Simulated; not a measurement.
TiO2: single-point calculation

System: TiO2 (6 atoms in the cell).
Method: DFT r2SCAN+U, scalar-relativistic, plane waves, PAW, Ueff = 4 eV on Ti d, spin-polarised.

The structure derives from a Materials Project entry.

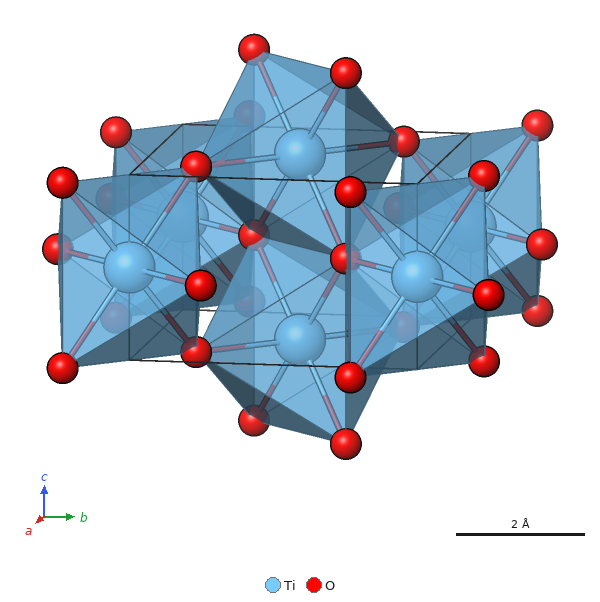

*The structure as given in the input (polyhedral view of the cell of the calculation, seen slightly off an axis; polyhedra are completed across the faces of the cell). An atom can appear more than once, as a periodic image.*

**Input file**
```yaml
crystal:
  lattice:
    - [4.5998373239, 0.0, 0.0]
    - [0.0, 4.5998373239, 0.0]
    - [0.0, 0.0, 2.95921356]
  atoms:
    - { symbol: Ti, position: [0.5, 0.5, 0.0], spin: 1.0 }
    - { symbol: Ti, position: [0.0, 0.0, 0.5], spin: 1.0 }
    - { symbol: O, position: [0.69567868, 0.69567868, 0.5] }
    - { symbol: O, position: [0.80432132, 0.19567868, 0.0] }
    - { symbol: O, position: [0.19567868, 0.80432132, 0.0] }
    - { symbol: O, position: [0.30432132, 0.30432132, 0.5] }
basis:
  ecutwfc: 500
kpoints:
  mp_grid: { grid: [4, 4, 6] }
hamiltonian:
  xc: r2scan
  hubbard: { sites: [{ species: Ti, l: d, u_eff: 4.0 }] }
scf:
  occupations: { method: gaussian, width: 0.1 }
  lower_state_search: "off"
output:
  forces: true
  stress: true
  eigenvalues: true
  populations: true
magnetization:
  spin_polarized: true
```

Command:
```bash
dft run input.yaml --threads 1 --pin off --max-ram 2560MiB --backend cpu --events-out ev --progress --plain --runs-dir out
```

**The program's output**
```
Ti: projections on atomic orbitals take those of the free atom [Ne] 3s2 3p6 3d2 4s2, of charge +0.00 (hamiltonian.pseudopotentials.projection_atoms); the dataset's partial waves leave at most 4.1e-7 of an orbital's norm unspanned inside its sphere
O: projections on atomic orbitals take those of the free atom [He] 2s2 2p4, of charge +0.00 (hamiltonian.pseudopotentials.projection_atoms); the dataset's partial waves leave at most 1.9e-8 of an orbital's norm unspanned inside its sphere
Engine: dft, x86_64-unknown-linux-gnu
Pseudopotentials: kind: paw
Pseudopotential: Ti, paw, valence charge 12, recommended cutoff 500 eV (meta_gga), Ti.paw
Pseudopotential: O, paw, valence charge 6, recommended cutoff 500 eV (meta_gga), O.paw
Functional definition: r2SCAN
  parameter k0 = 0.174
  parameter k1 = 0.065
  parameter a1 = 4.9479
  exchange = r2scan_x(k0 = k0, k1 = k1, a1 = a1)
  correlation = r2scan_c
Crystal: 6 atoms, lattice volume = 62.613 Å³
Basis set: ecut = 500 eV, 1559 PW (Γ), exchange–correlation on 144×144×96 points (64 copies of the dense FFT grid, shifted against one another)
Bands: 31, of which v1, the nominal top of the filled ones, is band 24 counted from 1 (23 counted from 0)
Symmetry: 16 space group operations
Space group: P42/mnm (ITA 136), of the structure as read, at distance tolerance 4.0e-5 Å
Magnetic group: BNS 136.495 (UNI 1155), of the structure as read, at distance tolerance 4.0e-5 Å
k-points: 24 of 96
Non-local potential: Ti, projectors of the file, l = 0: 3, l = 1: 2, l = 2: 3, l = 3: 1
Non-local potential: O, projectors of the file, l = 0: 2, l = 1: 2, l = 2: 1
PAW form: soft (Blöchl's): semilocal exchange-correlation on the pseudo side does not see the compensation charge
PAW frozen core: Ti, regenerated for the run's functional (the file was generated under x = pbe(κ = 0.804, μ = 0.2195149727645171), c = pbe(β = 0.06672455060314922))
PAW frozen core: O, regenerated for the run's functional (the file was generated under x = pbe(κ = 0.804, μ = 0.2195149727645171), c = pbe(β = 0.06672455060314922))
PAW one-centre angular grid: Ti, 590 points (default); XC on 160 Gauss nodes
PAW one-centre angular grid: O, 302 points (default); XC on 160 Gauss nodes
Initial density: superposition of atomic densities (chi_scale 0.1, normalization cell, long waves kept (reshape's long-wave potential 0.00 eV rms))
Starting moments: Σ|m| = 2 μB on 2 of 6 sites
Initial wavefunctions: pseudopotential atomic-orbital guess
Functional: x = r2scan, c = r2scan; τ floored in thin density (d = 2e-4 eV/Å³)
SCF iter   1: F=-7281.786665 eV  HF=-7286.020127 eV  |F-HF|=4.23e0  |Δ(HF+E_count)|=         —  Δρ=7.80e-2 (↑7.80e-2 ↓6.05e-2)  dr2=7.78e0  dr2_τ=3.18e-1  dr2_m=1.10e0  M=0.000 μB ∫|m|=0.660 μB  β_m=0.30  ethr=3.10e-3  ⟨swp⟩=5.2  Hψ=6184  notcnv=0
preconditioner: auto → Resta (q_TF=auto, 2.610 Å⁻¹)  ε∞=5.9  [insulator: Δε(μ)=3.086 eV  Ē_g=11.938 eV  σ=0.100 eV  W_gap=1.00  n_scr=18 (ndim 8)  ℏωp=26.5 eV  f_vac=0.000  D(μ)=0.00/eV (n_scr^D=0)  ε∞_Penn≈5.9]
spin=Collinear: Resta preconditioning applied to the charge; magnetization (m = ρ↑ − ρ↓) channel mixes plain (no charge-response kernel on spin).
SCF iter   2: F=-7285.535629 eV  HF=-7285.483162 eV  |F-HF|=5.25e-2  |Δ(HF+E_count)|=   5.37e-1  Δρ=4.23e-2 (↑4.23e-2 ↓3.71e-2)  dr2=1.50e0  dr2_τ=4.25e-2  dr2_m=5.23e-1  M=0.000 μB ∫|m|=0.720 μB  β_m=0.30  ethr=3.10e-3  ⟨swp⟩=2.4  Hψ=3118  notcnv=0  defer=55  κ⁻¹=1.0e0(r=1)
SCF iter   3: F=-7286.069416 eV  HF=-7285.780039 eV  |F-HF|=2.89e-1  |Δ(HF+E_count)|=   2.97e-1  Δρ=2.90e-2 (↑2.49e-2 ↓2.90e-2)  dr2=3.43e-1  dr2_τ=2.22e-2  dr2_m=2.63e-1  M=0.000 μB ∫|m|=0.688 μB  β_m=0.30  ethr=3.10e-3  ⟨swp⟩=2.0  Hψ=2482  notcnv=0  defer=55  κ⁻¹=6.8e-3(r=2)
SCF iter   4: F=-7286.079937 eV  HF=-7286.013410 eV  |F-HF|=6.65e-2  |Δ(HF+E_count)|=   2.33e-1  Δρ=2.04e-2 (↑2.04e-2 ↓1.51e-2)  dr2=1.12e-1  dr2_τ=4.80e-3  dr2_m=1.61e-1  M=0.000 μB ∫|m|=0.534 μB  β_m=0.30  ethr=7.14e-4  ⟨swp⟩=2.4  Hψ=2558  notcnv=0  defer=55  κ⁻¹=2.0e-3(r=3)
SCF iter   5: F=-7286.160788 eV  HF=-7286.075158 eV  |F-HF|=8.56e-2  |Δ(HF+E_count)|=   6.17e-2  Δρ=1.27e-2 (↑1.26e-2 ↓1.27e-2)  dr2=5.62e-3  dr2_τ=2.46e-3  dr2_m=9.01e-2  M=0.000 μB ∫|m|=0.469 μB  β_m=0.30  ethr=2.34e-4  ⟨swp⟩=2.4  Hψ=2930  notcnv=0  defer=56  κ⁻¹=7.6e-5(r=4)
SCF iter   6: F=-7286.171361 eV  HF=-7286.122545 eV  |F-HF|=4.88e-2  |Δ(HF+E_count)|=   4.74e-2  Δρ=9.90e-3 (↑9.90e-3 ↓9.67e-3)  dr2=9.59e-4  dr2_τ=1.07e-3  dr2_m=5.46e-2  M=0.000 μB ∫|m|=0.396 μB  β_m=0.30  ethr=1.17e-5  ⟨swp⟩=2.0  Hψ=2605  notcnv=0  defer=56  κ⁻¹=2.3e-6(r=5)
SCF iter   7: F=-7286.178114 eV  HF=-7286.148782 eV  |F-HF|=2.93e-2  |Δ(HF+E_count)|=   2.62e-2  Δρ=8.05e-3 (↑7.21e-3 ↓8.05e-3)  dr2=7.76e-4  dr2_τ=6.37e-4  dr2_m=3.33e-2  M=0.000 μB ∫|m|=0.339 μB  β_m=0.30  ethr=2.00e-6  ⟨swp⟩=2.6  Hψ=2820  notcnv=0  defer=56
Mixer restart at iter 7: flushing history
spin-set hold released at iteration 7 (site moments contracting): the magnetisation degrees of freedom join the quasi-Newton model from the next iteration; the mixer history was flushed
SCF iter   8: F=-7286.182926 eV  HF=-7286.164564 eV  |F-HF|=1.84e-2  |Δ(HF+E_count)|=   1.58e-2  Δρ=6.24e-3 (↑5.93e-3 ↓6.24e-3)  dr2=1.64e-4  dr2_τ=3.93e-4  dr2_m=2.12e-2  M=0.000 μB ∫|m|=0.289 μB  β_m=0.30  ethr=1.62e-6  ⟨swp⟩=2.0  Hψ=2506  notcnv=0  defer=56  κ⁻¹=1.0e0(r=1)
SCF iter   9: F=-7286.191737 eV  HF=-7286.190111 eV  |F-HF|=1.63e-3  |Δ(HF+E_count)|=   2.55e-2  Δρ=2.30e-3 (↑2.30e-3 ↓2.08e-3)  dr2=7.94e-5  dr2_τ=6.05e-5  dr2_m=2.70e-3  M=0.000 μB ∫|m|=0.123 μB  β_m=0.30  ethr=3.42e-7  ⟨swp⟩=3.1  Hψ=3491  notcnv=0  defer=56  κ⁻¹=7.6e-3(r=2)
SCF iter  10: F=-7286.192692 eV  HF=-7286.191884 eV  |F-HF|=8.09e-4  |Δ(HF+E_count)|=   1.77e-3  Δρ=1.55e-3 (↑1.53e-3 ↓1.55e-3)  dr2=1.94e-5  dr2_τ=3.00e-5  dr2_m=1.34e-3  M=0.000 μB ∫|m|=0.080 μB  β_m=0.30  ethr=1.65e-7  ⟨swp⟩=3.1  Hψ=2882  notcnv=0  defer=56  κ⁻¹=4.1e-3(r=3)
SCF iter  11: F=-7286.193331 eV  HF=-7286.193274 eV  |F-HF|=5.67e-5  |Δ(HF+E_count)|=   1.39e-3  Δρ=4.17e-4 (↑3.22e-4 ↓4.17e-4)  dr2=8.56e-6  dr2_τ=2.83e-6  dr2_m=7.52e-5  M=0.000 μB ∫|m|=0.020 μB  β_m=0.30  ethr=4.04e-8  ⟨swp⟩=3.3  Hψ=3373  notcnv=0  defer=56  κ⁻¹=1.2e-3(r=4)
SCF iter  12: F=-7286.193379 eV  HF=-7286.193365 eV  |F-HF|=1.40e-5  |Δ(HF+E_count)|=   9.04e-5  Δρ=1.34e-4 (↑1.34e-4 ↓1.26e-4)  dr2=3.83e-6  dr2_τ=2.63e-7  dr2_m=5.59e-6  M=0.000 μB ∫|m|=0.004 μB  β_m=0.30  ethr=1.78e-8  ⟨swp⟩=3.0  Hψ=3117  notcnv=0  defer=56  κ⁻¹=3.7e-5(r=5)
SCF iter  13: F=-7286.193382 eV  HF=-7286.193382 eV  |F-HF|=2.25e-7  |Δ(HF+E_count)|=   1.74e-5  Δρ=2.38e-5 (↑2.38e-5 ↓1.17e-5)  dr2=3.84e-7  dr2_τ=1.18e-8  dr2_m=6.12e-8  M=0.000 μB ∫|m|=0.000 μB  β_m=0.30  ethr=7.98e-9  ⟨swp⟩=2.6  Hψ=2705  notcnv=0  defer=56  κ⁻¹=1.1e-6(r=6)
iter 14 did not close the SCF: its close was put off for a magnetic moment that had not settled (scf_convergence_deferred on its scf_iter line)
SCF iter  14: F=-7286.193382 eV  HF=-7286.193382 eV  |F-HF|=5.50e-8  |Δ(HF+E_count)|=   2.33e-8  Δρ=8.68e-6 (↑8.16e-6 ↓8.68e-6)  dr2=6.50e-8  dr2_τ=1.45e-9  dr2_m=1.37e-8  M=0.000 μB ∫|m|=0.000 μB  β_m=0.30  ethr=2.08e-10  ⟨swp⟩=10.0  Hψ=6270  notcnv=0  κ⁻¹=7.3e-7(r=7)
iter 15 did not close the SCF: its close was put off for a magnetic moment that had not settled (scf_convergence_deferred on its scf_iter line)
SCF iter  15: F=-7286.193382 eV  HF=-7286.193382 eV  |F-HF|=7.61e-9  |Δ(HF+E_count)|=   6.73e-8  Δρ=3.55e-6 (↑3.55e-6 ↓2.71e-6)  dr2=6.86e-9  dr2_τ=2.64e-10  dr2_m=2.14e-9  M=0.000 μB ∫|m|=0.000 μB  β_m=0.30  ethr=1.35e-10  ⟨swp⟩=3.0  Hψ=5031  notcnv=0  κ⁻¹=8.5e-8(r=8)
iter 16 did not close the SCF: its close was put off for a magnetic moment that had not settled (scf_convergence_deferred on its scf_iter line)
SCF iter  16: F=-7286.193382 eV  HF=-7286.193382 eV  |F-HF|=5.97e-10  |Δ(HF+E_count)|=   1.00e-8  Δρ=1.46e-6 (↑1.38e-6 ↓1.46e-6)  dr2=2.15e-9  dr2_τ=7.25e-11  dr2_m=9.60e-11  M=0.000 μB ∫|m|=0.000 μB  β_m=0.30  ethr=1.43e-11  ⟨swp⟩=1.5  Hψ=4556  notcnv=0  κ⁻¹=2.8e-8(r=8)
SCF iter  17: F=-7286.193382 eV  HF=-7286.193382 eV  |F-HF|=1.05e-10  |Δ(HF+E_count)|=  2.10e-10  Δρ=3.65e-7 (↑3.11e-7 ↓3.65e-7)  dr2=1.03e-10  dr2_τ=3.83e-12  dr2_m=8.51e-12  M=0.000 μB ∫|m|=0.000 μB  ethr=4.47e-12  ⟨swp⟩=1.0  Hψ=4121  notcnv=0
WARN: the starting moments were not kept: the SCF closed with an absolute magnetisation of 2.2e-6 μB, where they sum to 2 μB in size (2 sites). That is at most 0.1 of that sum. Measured as dr2_m measures the in/out step, that magnetisation stands 7.4e-13 eV from none, at or under the dr2_threshold of 1.0e-7 eV: it is no larger than a step whose dr2_m would equal this threshold. The system may hold no moment; this SCF shows only that its start led to no more than that. To try another start: raise the starting moments (crystal.atoms[].spin, magnetization.per_species, magnetization.initial_magnetization, or on a non-collinear deck that types none of these the spinor_matrix: blocks that start its atoms; where the total moment is fixed, keep their sum and leave initial_magnetization as it is; typed ones take the place of any that the run laid by itself, positive ones on a crystal's lanthanoids without a Hubbard term where scf.initial_density.shell_occupations: [] is typed) or, if the notice of its spin-set hold's release reads "site moments contracting" or "site moments show no strong build", lengthen the hold (scf.mixing.spin_hold: { on: { confirm: 4 } }). Each may lead to a state that holds a moment. A second SCF, from the converged charge density, with the starting moments and any scf.initial_density.shell_occupations laid on it anew, would have followed, and was not run: the deck does not ask for one (magnetization.retry_lost_moments is false, the default). To let it run, set magnetization.retry_lost_moments: true and run the deck again, where that key's refused combinations let it; where memory then withholds it, that run's warning says so.
SCF 1 converged in 17 iterations: F = -7286.193382 eV  dr2 = 1.03e-10
  greatest PAW one-centre occupation: 1.000 electrons in one spin orbital (limit 2), on the Ti atom at site 1 (counted from 0), in its partial waves of l = 0
```

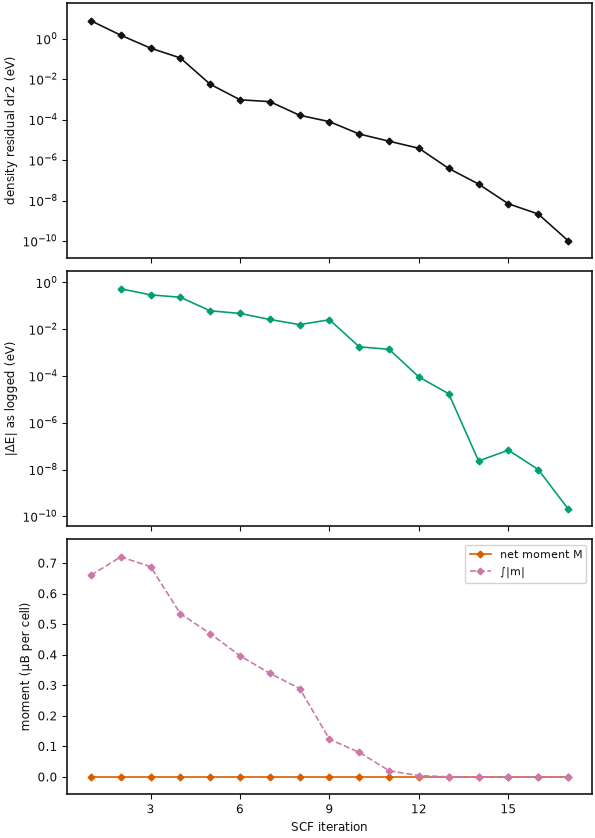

*Convergence of the self-consistent field: density residual dr2, size of the energy change and magnetic moment against the SCF iteration.*

The residual falls at every step. The net moment stays at 0.0 μB per cell, and ∫|m| falls to zero.

```
this state was not tested for a lower state beside it, because the mixer in use, unlike msr1, does not test its closes by its own steps (another_mixer; see scf.mixing.algorithm and scf.lower_state_search)
SCF converged after 17 iterations
Magnetization: 0.0000 μB (24.0000 up, 24.0000 down)
Absolute magnetization: 0.0000 μB (∫|ρ↑−ρ↓|, with the PAW one-centre terms)
Spin contamination: 0.0000 ħ² per cell (⟨S²⟩ above its minimum at these occupations)
Per-site moments (μB) at R_I (Å): [(1.5656530501803346e-7, 0.8051214462335874), (1.565653048617008e-7, 0.8051214462335874), (-1.8919931817972868e-7, 0.8051214462335874), (-1.8919931812673915e-7, 0.8051214462335874), (-1.8919931807728902e-7, 0.8051214462335874), (-1.8919931823145883e-7, 0.8051214462335874)]
Free energy (F): -7286.193382 eV
Harris-Foulkes:  -7286.193382 eV  (|F-HF|=1.05e-10)
Internal energy: -7286.193382 eV  (E = F + TS)
E sigma→0 (E₀):  -7286.193382 eV
Fermi energy:    10.463403 eV
--- Per-component energies (eV) ---
  E_band       = -443.962210
  E_kinetic    = 1251.485416
  E_local      = -3074.085723  (includes V_loc(G=0)·N_el)
  E_nonlocal   = 188.970057
  E_hartree    = 1164.794650
  E_xc         = -483.819561
  E_vxc        = -694.342063  (∫ρ·V_xc dr)
  E_hubbard    = 6.147462  (on-site DFT+U / exact-exchange correction)
  E_vhub       = 4.300747  (the Hubbard potential's part of the band-sum identity)
  E_paw        = -2745.960580  (= ΣΔE_a)
  E_vpaw       = -495.448346  (= ΣTr[D̂ρ^β])
  E_aug_tail   = 0.004788  (compensation charges beyond the density's cutoff)
  E_vtau       = 45.563344  (kinetic-family band-sum trace: ∫τ·v_τ [+ j·A + Jᵃ·Aᵃ] dr)
  E_ewald      = -3593.095214
  E_core_change = -0.634678  (= ΣΔE_core)
  E_smearing   = -0.000000  (= −TS)
  E_closure    = -0.000000  (closes the sum)
  Σ components = -7286.193382   (vs F -7286.193382, Δ=0.00e0)
--- Forces (eV/Å), atoms counted from 1 ---
  atom   1  Ti     0.00000000     0.00000000     0.00000000
  atom   2  Ti     0.00000000    -0.00000000     0.00000000
  atom   3  O     -0.03951594    -0.03951594     0.00000000
  atom   4  O      0.03951594    -0.03951594     0.00000000
  atom   5  O     -0.03951594     0.03951594     0.00000000
  atom   6  O      0.03951594     0.03951594     0.00000000
  max |Σ_I F_I| component: 3.47e-17 eV/Å
--- Stress (GPa, compression-positive) ---
        1.468277       0.000000       0.000000
        0.000000       1.468277       0.000000
        0.000000       0.000000       5.532509
  P = ⅓ Tr σ = 2.8230 GPa (28.230 kbar)
--- Band table (eV; the first three rows and the last of 48) ---
  k-point 0 ↑: bands = ["-51.1315", "-51.1129", "-26.3191", "-26.3191", "-26.1602", "-26.1602", "-26.1100", "-26.0772", "-10.2399", "-8.9457", "-8.3343", "-8.3343", "3.2461", "3.6828", "4.3483", "5.1444", "5.1444", "6.3446", "6.3446", "6.9143", "8.2691", "8.5685", "8.5685", "9.1166", "11.8580", "12.0610", "12.3674", "12.4109", "12.4109", "13.6649", "14.1163"]
  k-point 1 ↑: bands = ["-51.1215", "-51.1065", "-26.2896", "-26.2896", "-26.2145", "-26.1889", "-26.1558", "-26.1558", "-9.9639", "-8.8086", "-8.4365", "-8.4365", "3.6011", "3.9417", "4.6556", "4.9032", "4.9032", "6.1938", "6.8521", "6.8521", "7.3239", "8.1065", "8.1065", "8.9167", "12.2358", "12.2522", "12.3836", "12.6499", "12.6499", "13.9400", "14.0782"]
  k-point 2 ↑: bands = ["-51.0976", "-51.0910", "-26.4202", "-26.4092", "-26.2260", "-26.2260", "-26.1522", "-26.1522", "-9.3197", "-8.6485", "-8.6485", "-8.6071", "4.3591", "4.4023", "4.9917", "4.9917", "5.1201", "5.5309", "5.9120", "6.9929", "6.9929", "7.4352", "7.4352", "8.1130", "12.3036", "12.5933", "13.1230", "13.1538", "13.1538", "13.4481", "14.6393"]
  k-point 23 ↓: bands = ["-51.0835", "-51.0835", "-26.5189", "-26.5189", "-26.1823", "-26.1823", "-26.1650", "-26.1650", "-8.8395", "-8.8395", "-8.6296", "-8.6296", "4.2794", "4.2794", "4.3957", "4.3957", "5.4178", "5.4178", "6.1402", "6.1402", "7.8336", "7.8336", "8.3574", "8.3574", "12.5192", "12.5192", "12.9319", "12.9319", "13.2222", "13.2222", "15.1515"]
Occupation matrices written to [file]
--- Löwdin populations: 6 sites ---
  site symbol       q [e]    m [muB]
     0     Ti     10.3862     0.0000
     1     Ti     10.3862     0.0000
     2      O      6.7593    -0.0000
     3      O      6.7593    -0.0000
     4      O      6.7593    -0.0000
     5      O      6.7593    -0.0000
  spilling = 0.003970 (of n_electrons = 48.000000)
```

**File populations.tsv**
```
# site	symbol	l	j	q_up	q_dn
# orbitals = lowdin
# n_electrons = 48.000000
# spilling = 0.003970
# projection_atom_Ti: [Ne] 3s2 3p6 3d2 4s2
# projection_atom_O: [He] 2s2 2p4
0	Ti	0_3S	-	0.963193	0.963193
0	Ti	0_4S	-	0.223913	0.223913
0	Ti	1_3P	-	2.993836	2.993836
0	Ti	2_3D	-	1.012162	1.012162
1	Ti	0_3S	-	0.963193	0.963193
1	Ti	0_4S	-	0.223913	0.223913
1	Ti	1_3P	-	2.993836	2.993836
1	Ti	2_3D	-	1.012162	1.012162
2	O	0_2S	-	0.881402	0.881402
2	O	1_2P	-	2.498224	2.498225
3	O	0_2S	-	0.881402	0.881402
3	O	1_2P	-	2.498224	2.498225
4	O	0_2S	-	0.881402	0.881402
4	O	1_2P	-	2.498224	2.498225
5	O	0_2S	-	0.881402	0.881402
5	O	1_2P	-	2.498224	2.498225
```

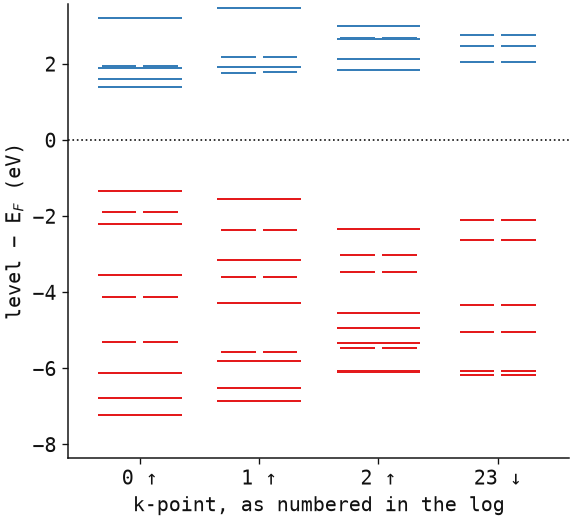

*Kohn–Sham levels near the Fermi level (dotted) at the few k-points that the log prints; levels within 0.02 eV of each other stand side by side.*

Among these points the highest filled and lowest empty levels are 2.74 eV apart; the gap on the full mesh, 2.70 eV, has an edge at a point that isn't printed.

**Summary**

- outcome: converged
- space group (tolerance 0.01 Å): P4₂/mnm (136)
- electrons treated: 48
- free energy: −7286.1934 eV
- Fermi energy: 10.463 eV
- gap on the k-point mesh: 2.70 eV
- net moment of the cell: 0.00 μB
- integrated absolute moment: 0.00 μB
- pressure: 2.82 GPa
- largest force (length of the vector): 0.056 eV/Å
- hardware: 1 thread of Oxide Virtual Turin-like (Zen 5), 32 GiB of memory available, shared host
- wall time: 15 s
- peak memory: 0.63 GiB

**Remarks**

The electronic state found may not be the lowest one. The program warns: some starting moments were not kept; the state was not tested for a lower one.
